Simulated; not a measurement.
# Neighbours in KLu₃F₁₀, shell by shell

KLu₃F₁₀, cubic, space group Fm3̄m (No. 225); a = 11.322 Å. Cell and atoms were relaxed with PBEsol.

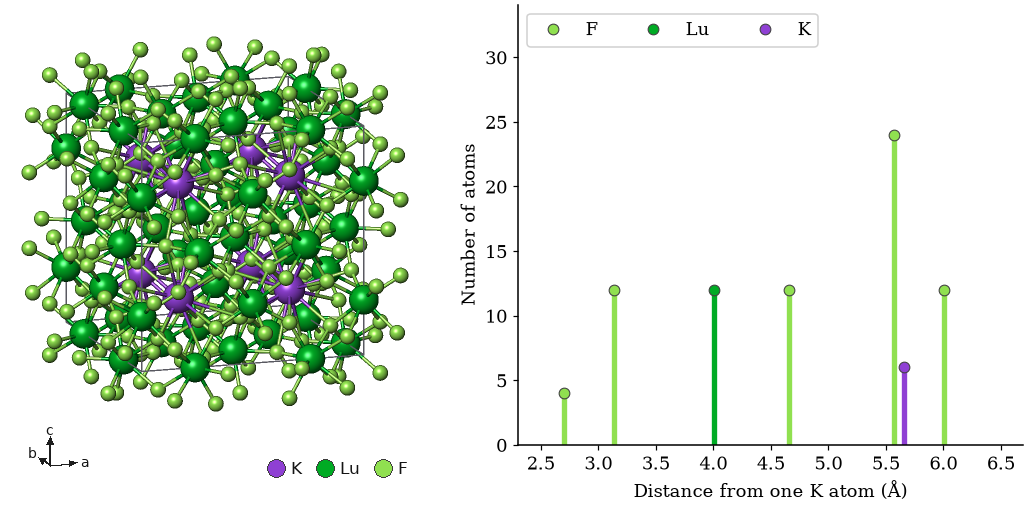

Counting outward from one K, the atoms come in shells: 4 F at 2.71 Å, 12 F at 3.14 Å, 12 Lu at 4.00 Å and 12 F at 4.66 Å. A pair distribution function has its peaks at these distances, each broadened by the atoms' motion. The nearest other K atoms lie 5.66 Å away, 2.09 times as far as the first shell.

| distance (Å) | element | atoms |
| --- | --- | --- |
| 2.706 | F | 4 |
| 3.136 | F | 12 |
| 4.004 | Lu | 12 |
| 4.656 | F | 12 |
| 5.574 | F | 24 |
| 5.661 | K | 6 |
| 6.003 | F | 12 |

The run says nothing on whether this crystal structure is the stable one.

Cost of the run (cell relaxation, PBEsol, KLu3F10, 28 atoms, k-mesh 4×4×4, cutoff 420 eV): 54 s of wall time on 4 threads of AMD EPYC 7R43 (Zen 3), shared host.
